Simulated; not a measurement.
# Bands of SrTiO₃ along high-symmetry lines

Tausonite (SrTiO₃), cubic, space group Pm3̄m (No. 221), with a = 3.905 Å. The plot shows bands taken from an r²SCAN calculation by the program (a plane-wave cutoff of 500 eV and 6 × 6 × 6 k-points). Dots are the computed points. Zero is the top of the valence band.

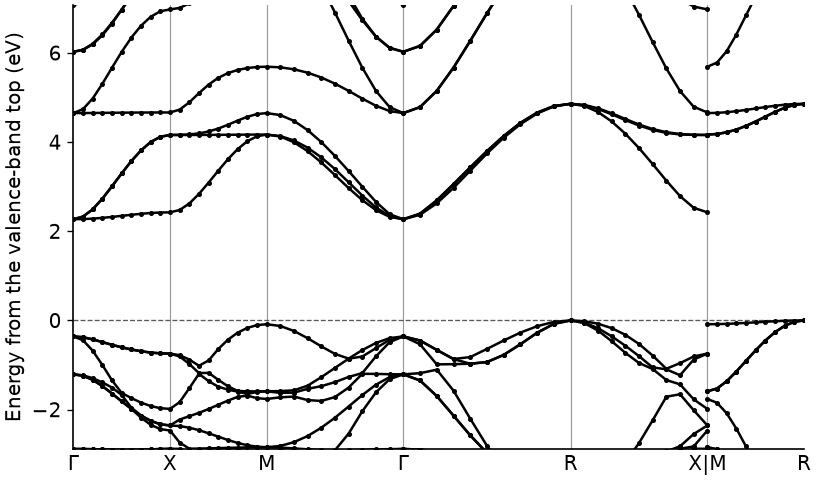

Along this path the valence-band top lies at R and the conduction-band bottom at Γ. That makes an indirect gap of 2.27 eV. Vertical transitions start at 2.63 eV, at Γ.

```
point  highest filled (eV)  lowest empty (eV)  difference (eV)
    Γ                −0.36               2.27             2.63
    X                −0.74               2.42             3.17
    M                −0.09               4.17             4.25
    R                 0.00               4.86             4.86
```

Cost of the run (SCF, optical response and bands, r2SCAN, SrTiO3, 5 atoms, k-mesh 6×6×6, cutoff 500 eV, dense mesh 8×8×8): 9.3 s of wall time on 4 threads of AMD EPYC 9B45 (Zen 5), shared host.
